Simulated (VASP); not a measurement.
# Density of states of TiGe₂

TiGe₂ (space group Fddd, No. 70); a = 4.999 Å, b = 8.519 Å and c = 8.714 Å. A PBEsol calculation by VASP (a plane-wave cutoff of 450 eV and 12 × 12 × 12 k-points). The cell was relaxed with PBEsol. Zero is the Fermi level.

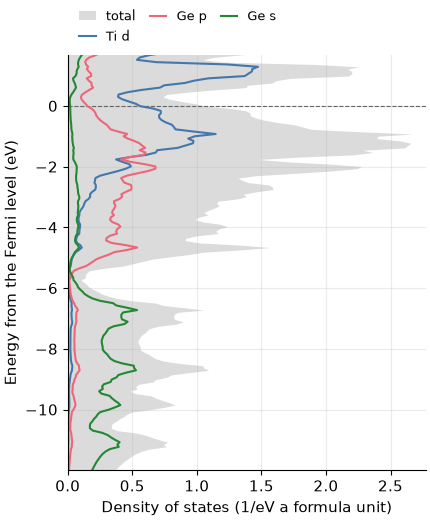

At the Fermi level there are 1.1 states per eV and formula unit. By $\gamma = \pi^2 k_B^2 N(E_F)/3$ this means an electronic heat capacity of 2.5 mJ/(mol K²) times the temperature, before electron–phonon coupling raises it. The curves by orbital count only what lies inside spheres round the atoms. The run leaves out spin–orbit coupling, which splits some of these states by up to a few tenths of an eV.

Measured cost: 11 min on 2 MPI ranks of Intel Xeon Platinum 8259CL at 2.50GHz (Skylake/Cascade Lake), shared host (VASP, SCF and DOS, PBEsol, TiGe2, 6 atoms, k-mesh 12×12×12, cutoff 450 eV).
